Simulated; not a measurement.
# Li3BrO: the cost of one run

Computed with an electronic-structure code (DFT PBEsol, scalar-relativistic, plane waves, PAW, unless a step's input says otherwise).

### Step 1. The structure to begin with

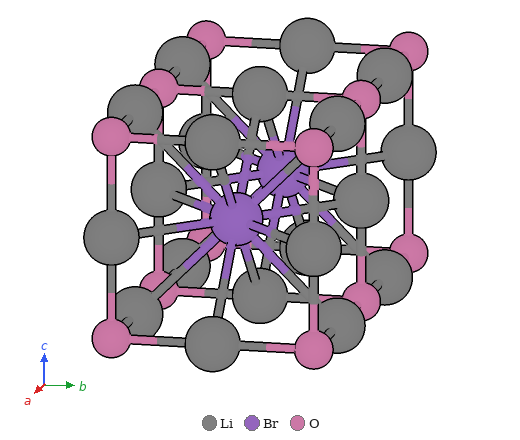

The starting structure, seen slightly off an axis (lithium grey, bromine purple, oxygen pink). 2×1×1 cells are drawn. Atoms on the faces are drawn again on the opposite ones.

As a file:

```
Li Br O
1.0
     4.05600    0.00000    0.00000
     0.00000    4.05600    0.00000
     0.00000    0.00000    4.05600
Li Br O
3 1 1
Direct
  0.50000 0.00000 0.00000
  0.00000 0.50000 0.00000
  0.00000 0.00000 0.50000
  0.50000 0.50000 0.50000
  0.00000 0.00000 0.00000
```

No relaxation comes first: the listed cell is the starting point.

### Step 2. Zero of the scan

The input, input.yaml:

```yaml
crystal:
  lattice:
    - [4.056, 0.0, 0.0]
    - [0.0, 4.056, 0.0]
    - [0.0, 0.0, 4.056]
  atoms:
    - { symbol: Li, position: [0.5, 0.0, 0.0] }
    - { symbol: Li, position: [0.0, 0.5, 0.0] }
    - { symbol: Li, position: [0.0, 0.0, 0.5] }
    - { symbol: Br, position: [0.5, 0.5, 0.5] }
    - { symbol: O, position: [0.0, 0.0, 0.0] }
basis:
  ecutwfc: 420
kpoints:
  mp_grid: { grid: [6, 6, 6] }
hamiltonian:
  xc: pbesol
scf:
  occupations: { method: gaussian, width: 0.05 }
output:
  forces: true
  stress: true
  eigenvalues: true
```

Run with:

```bash
> dft run input.yaml --threads 1 --pin off --max-ram 1228MiB --backend cpu --events-out ev --progress --plain --runs-dir out
```

What time and memory should one allow on 1 thread of an Arm CPU, shared host?

About 1.8 s, with a peak of 0.31 GiB.
